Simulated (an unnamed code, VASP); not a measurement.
# TaC (Tantalcarbide) in two plane-wave programs

One calculation is typed for both programs; each brings its own data sets and cutoff. How far apart do they land?

Main program and level: unnamed code; plane waves, with VASP 6.6.1 beside it; relaxation of cell and atoms at PBEsol, spin-orbit coupling.

## (1) The structure

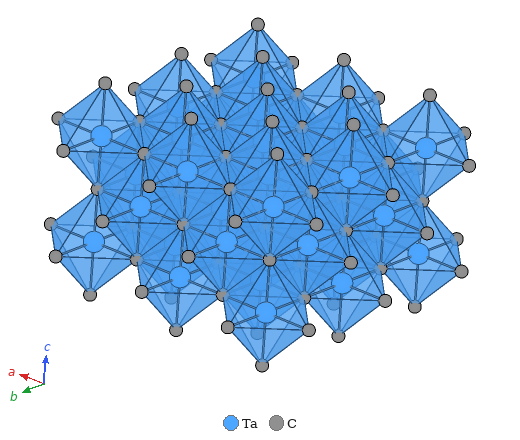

The starting structure, seen from a free direction (tantalum blue, carbon grey). 2×2×1 cells are drawn. This picture shows the conventional cell, with its axes. Some periodic images of atoms are drawn too.

## (2) the unnamed code: relaxation of cell and atoms, PBEsol, spin-orbit coupling

The unnamed code runs on its fully relativistic PAW (standard-fr) files.

The relaxed volume is the usual yardstick between codes: its relative difference is about their pressure difference at one cell divided by the bulk modulus.

Contents of input.yaml:

```yaml
crystal:
  lattice:
    - [0.0, 2.227, 2.227]
    - [2.227, 0.0, 2.227]
    - [2.227, 2.227, 0.0]
  atoms:
    - { symbol: Ta, position: [0.0, 0.0, 0.0] }
    - { symbol: C, position: [0.5, 0.5, 0.5] }
hamiltonian:
  xc: pbesol
  pseudopotentials: { kind: paw_fr }
magnetization:
  noncollinear: true
  spin_orbit: true
kpoints:
  mp_grid: { grid: [8, 8, 8] }
scf:
  occupations: { method: methfessel_paxton, width: 0.1 }
relax:
  f_tol: 0.01
  max_steps: 60
  cell: { stress_tol: 0.05 }
output:
  forces: true
  stress: true
```

Command:

```console
$ dft run input.yaml --threads 4 --pin off --max-ram 9216MiB --backend cpu --events-out ev --progress --plain --runs-dir out
```

Numbers of over 12 decimals in the logs are rounded to 6 here.

Log:

```text
Engine: dft, aarch64-unknown-linux-gnu
Pseudopotentials: kind: paw_fr
Pseudopotential: Ta, paw_fr, valence charge 13, recommended cutoff 420 eV (normal), Ta.paw#standard-fr
Pseudopotential: C, paw_fr, valence charge 4, recommended cutoff 420 eV (normal), C.paw#standard-fr
Functional definition: PBEsol
  exchange = pbesol_x
  correlation = pbesol_c
non-collinear run that drives no moment, with spin-orbit: no starting moment large enough to seed its density (crystal.atoms[].spin), no starting occupations that ask for one, no magnetisation constraint and no magnetic field, so the semilocal B_xc is pinned to zero
Crystal: 2 atoms, lattice volume = 22.090 Å³
Basis set: ecut = 420 eV, 411 PW (Γ), exchange–correlation on 48×48×48 points (8 copies of the dense FFT grid, shifted against one another)
Bands: 26, of which v1, the nominal top of the filled ones, is band 17 counted from 1 (16 counted from 0)
Symmetry: 48 space group operations + 48 with time reversal
Magnetic group: BNS 225.117 (UNI 1619), of the structure as read, at distance tolerance 2.8e-5 Å
k-points: 29 of 512
Projection manifold: j_resolved (fully-relativistic pseudo-atomic orbitals)
Non-local potential: Ta, projectors of the file, l = 0: 3, l = 1: 4, l = 2: 4, l = 3: 2
Non-local potential: C, projectors of the file, l = 0: 2, l = 1: 4, l = 2: 2
PAW form: soft (Blöchl's): semilocal exchange-correlation on the pseudo side does not see the compensation charge
PAW frozen core: Ta, regenerated for the run's functional, and the local potential with it (the file was generated under x = pbe(κ = 0.804, μ = 0.219515), c = pbe(β = 0.066725))
PAW frozen core: C, regenerated for the run's functional, and the local potential with it (the file was generated under x = pbe(κ = 0.804, μ = 0.219515), c = pbe(β = 0.066725))
PAW one-centre angular grid: Ta, 590 points (default); XC on 64 Gauss nodes
PAW one-centre angular grid: C, 110 points (default); XC on 64 Gauss nodes
Initial density: superposition of atomic densities (chi_scale 0.1, normalization cell, long waves kept (reshape's long-wave potential 0.00 eV rms))
Initial wavefunctions: pseudopotential atomic-orbital guess
Functional: x = pbesol(κ = 0.804, μ = 0.123457), c = pbesol(β = 0.046)
SCF iter   1: F=—  HF=-10077.395087 eV  |F-HF|=—  |Δ(HF+E_count)|=         —  Δρ=1.01e-1  dr2=3.12e0  dr2_m=0.00e0 (ungated)  ethr=3.10e-3  |M|=0.00e0 ∫|m|=0.00e0 μB  |m|>n=0.0e0 m-floor=0.0e0 τ_xc=0.0e0  β_m=0.30  ⟨swp⟩=5.8  Hψ=1830  notcnv=0  defer=2
preconditioner: auto → none  [insulator: Δε(μ)=0.083 eV  Ē_g=11.051 eV  σ=0.100 eV  W_gap=0.63  n_scr=8 (ndim 8)  ℏωp=23.7 eV  f_vac=0.000  D(μ)=2.06/eV (n_scr^D=26)  ε∞_Penn≈5.6]
SCF iter   2: F=—  HF=-10076.607070 eV  |F-HF|=—  |Δ(HF+E_count)|=   7.88e-1  S|Δr|=    0.00e0  Δρ=2.77e-2  dr2=7.23e-2  dr2_m=0.00e0 (ungated)  ethr=3.10e-3  |M|=0.00e0 ∫|m|=0.00e0 μB  |m|>n=0.0e0 m-floor=0.0e0 τ_xc=0.0e0  β_m=0.31  ⟨swp⟩=2.6  Hψ=746  notcnv=0  defer=78
SCF iter   3: F=—  HF=-10076.619103 eV  |F-HF|=—  |Δ(HF+E_count)|=   1.20e-2  S|Δr|=    0.00e0  Δρ=1.84e-2  dr2=2.79e-2  dr2_m=0.00e0 (ungated)  ethr=4.25e-4  |M|=0.00e0 ∫|m|=0.00e0 μB  |m|>n=0.0e0 m-floor=0.0e0 τ_xc=0.0e0  β_m=0.61  ⟨swp⟩=1.0  Hψ=362  notcnv=0  defer=78
SCF iter   4: F=—  HF=-10076.632322 eV  |F-HF|=—  |Δ(HF+E_count)|=   1.32e-2  S|Δr|=    0.00e0  Δρ=7.26e-4  dr2=4.40e-5  dr2_m=0.00e0 (ungated)  ethr=1.64e-4  |M|=0.00e0 ∫|m|=0.00e0 μB  |m|>n=0.0e0 m-floor=0.0e0 τ_xc=0.0e0  β_m=0.59  ⟨swp⟩=2.9  Hψ=496  notcnv=0  defer=78
SCF iter   5: F=—  HF=-10076.632376 eV  |F-HF|=—  |Δ(HF+E_count)|=   5.39e-5  S|Δr|=    0.00e0  Δρ=3.85e-4  dr2=8.30e-6  dr2_m=0.00e0 (ungated)  ethr=2.59e-7  |M|=0.00e0 ∫|m|=0.00e0 μB  |m|>n=0.0e0 m-floor=0.0e0 τ_xc=0.0e0  β_m=0.80  ⟨swp⟩=2.2  Hψ=594  notcnv=0  defer=78
SCF iter   6: F=—  HF=-10076.632377 eV  |F-HF|=—  |Δ(HF+E_count)|=   7.50e-7  S|Δr|=    0.00e0  Δρ=1.13e-4  dr2=1.17e-6  dr2_m=0.00e0 (ungated)  ethr=4.88e-8  |M|=0.00e0 ∫|m|=0.00e0 μB  |m|>n=0.0e0 m-floor=0.0e0 τ_xc=0.0e0  β_m=0.72  ⟨swp⟩=2.4  Hψ=550  notcnv=0  defer=78
SCF iter   7: F=-10076.632376 eV  HF=-10076.632376 eV  |F-HF|=2.83e-8  |Δ(HF+E_count)|=   6.00e-7  S|Δr|=    0.00e0  Δρ=2.08e-5  dr2=3.91e-8  dr2_m=0.00e0 (ungated)  ethr=5.88e-10  |M|=0.00e0 ∫|m|=0.00e0 μB  |m|>n=0.0e0 m-floor=0.0e0 τ_xc=0.0e0  ⟨swp⟩=3.1  Hψ=1342  notcnv=0
SCF 1 converged in 7 iterations: F = -10076.632376 eV  dr2 = 3.91e-8
  greatest PAW one-centre occupation: 1.000 electrons in one spin orbital (limit 2), on the Ta atom at site 0 (counted from 0), in its partial waves of l = 0
relax step   1: F+E_penalty+E_count = -10076.63237595 eV  Δ(F+E_penalty+E_count) = +0.000e0 eV  max|allowed force component| = 8.875e-30 eV/Å  Δτ_max = 0.0000 Å  P = -3.598 GPa  Ω = 22.090 Å³  (7 SCF iters, dr2 threshold 1.00e-7 eV, accepted)
[...]
relax step   2: F+E_penalty+E_count = -10076.63477747 eV  Δ(F+E_penalty+E_count) = -2.402e-3 eV  max|allowed force component| = 6.089e-30 eV/Å  Δτ_max = 0.0000 Å  P = +2.206 GPa  Ω = 21.719 Å³  energy of the carried Pulay correction = +6.981e-4 eV  (5 SCF iters, dr2 threshold 2.00e-7 eV, accepted)
[...]
relax step   3: F+E_penalty+E_count = -10076.63545215 eV  Δ(F+E_penalty+E_count) = -6.747e-4 eV  max|allowed force component| = 4.174e-30 eV/Å  Δτ_max = 0.0000 Å  P = -0.039 GPa  Ω = 21.859 Å³  energy of the carried Pulay correction = +4.342e-4 eV  (4 SCF iters, dr2 threshold 2.00e-7 eV, accepted)
[...]
relax step   4: F+E_penalty+E_count = -10076.63495771 eV  Δ(F+E_penalty+E_count) = +4.944e-4 eV  max|allowed force component| = 3.747e-30 eV/Å  Δτ_max = 0.0000 Å  P = -0.061 GPa  Ω = 21.859 Å³  stress off target by 6.13e-2 GPa  SCF on the basis re-selected at this cell (its energy is not comparable with the rows above)  (5 SCF iters)
[...]
relax step   5: F+E_penalty+E_count = -10076.63496583 eV  Δ(F+E_penalty+E_count) = -8.119e-6 eV  max|allowed force component| = 5.752e-30 eV/Å  Δτ_max = 0.0000 Å  P = -0.001 GPa  Ω = 21.855 Å³  energy of the carried Pulay correction = +7.378e-6 eV  (3 SCF iters, dr2 threshold 9.39e-9 eV, accepted)
[...]
relax step   6: F+E_penalty+E_count = -10076.63496583 eV  Δ(F+E_penalty+E_count) = -6.494e-10 eV  max|allowed force component| = 5.555e-30 eV/Å  Δτ_max = 0.0000 Å  P = -0.001 GPa  Ω = 21.855 Å³  stress off target by 9.42e-4 GPa  SCF on the basis re-selected at this cell (its energy is not comparable with the rows above)  (4 SCF iters)
basis re-selected at this cell: Δ(F+E_penalty+E_count) = -6.494e-10 eV, ΔP = -0.000 GPa vs the last step (what re-selecting the basis moved, of the pressure what is left beyond the Pulay correction that the steps carried, after the strain that the cell walked since its last selection, with what the two solves' SCF thresholds leave and, on support functions, any second-order correction that the steps lacked; it is no  [...]
SCF converged after 4 iterations
Stability not checked: this state was not tested for a lower state beside it, because cold or Methfessel-Paxton smearing, or corrected tetrahedra, fill the levels in a way that the test cannot read (fill_not_monotonic; see scf.lower_state_search)
Magnetization: |M| = 0.0000 μB,  M = (+0.0000, +0.0000, +0.0000) μB
Absolute magnetization: 0.0000 μB (∫|m|)
  site 0: m = (+0.0000, +0.0000, +0.0000) μB, |m| = 0.0000 μB  (R = 0.92 Å)
  site 1: m = (+0.0000, +0.0000, +0.0000) μB, |m| = 0.0000 μB  (R = 0.92 Å)
Free energy (F): -10076.634966 eV
Harris-Foulkes:  -10076.634966 eV  (|F-HF|=2.55e-11)
Internal energy: -10076.634481 eV  (E = F + TS)
E sigma→0 (E₀):  -10076.634845 eV
Entropy (-TS):   -0.000485 eV (-0.243 meV/atom)
Fermi energy:    20.355727 eV
--- Per-component energies (eV) ---
  E_band       = -64.938638
  E_kinetic    = 457.316874
  E_local      = -547.767864  (includes V_loc(G=0)·N_el)
  E_nonlocal   = 40.482391
  E_hartree    = 186.140237
  E_xc         = -266.204140
  E_vxc        = -265.317329  (∫ρ·V_xc dr)
  E_paw        = -8386.992944  (= ΣΔE_a)
  E_vpaw       = -121.933237  (= ΣTr[D̂ρ^β])
  E_aug_tail   = 0.000128  (compensation charges beyond the density's cutoff)
  E_ewald      = -1559.848634
  E_core_change = 0.239473  (= ΣΔE_core)
  E_smearing   = -0.000485  (= −TS)
  E_closure    = -0.000000  (closes the sum)
  Σ components = -10076.634966   (vs F -10076.634966, Δ=0.00e0)
--- Forces (eV/Å), atoms counted from 1 ---
  atom   1  Ta    -0.00000000     0.00000000    -0.00000000
  atom   2  C      0.00000000    -0.00000000     0.00000000
  max |Σ_I F_I| component: 8.87e-30 eV/Å
--- Stress (GPa, compression-positive) ---
       -0.000942      -0.000000      -0.000000
       -0.000000      -0.000942      -0.000000
       -0.000000      -0.000000      -0.000942
  P = ⅓ Tr σ = -0.0009 GPa (-0.009 kbar)
--- Relaxed structure (4 steps of the walk, 4 accepted, 2 SCFs on fresh bases) ---
  F+E_penalty+E_count = -10076.63496583 eV   max|allowed force component| = 5.555e-30 eV/Å   (the final SCF, on the basis selected at the relaxed cell)
  cell:  # Å, volume = 21.8549 Å³
    - [0, 2.219080, 2.219080]
    - [2.219080, 0, 2.219080]
    - [2.219080, 2.219080, 0]
  atoms:
    - { symbol: Ta, position: [0, 0, 0] }
    - { symbol: C, position: [0.5, 0.5, 0.5] }
```

The job ended after 3.1 s (4 threads of Arm Neoverse V2, shared host; peak memory 0.39 GiB).

(Part 1 of 2 ends here.)

[Lines on the potential files, build, host, timing and source positions are cut from VASP's logs without a mark.]

[Logs are printed without paths, hosts, clocks, repeated set-up lines and the standing remarks that a program may print on its own settings, such as how far it seeks lower states.]

[Hosts, paths, dates, database ids (printed as entryN), source tags and the programs' standing remarks are cut or masked in the printed files.]
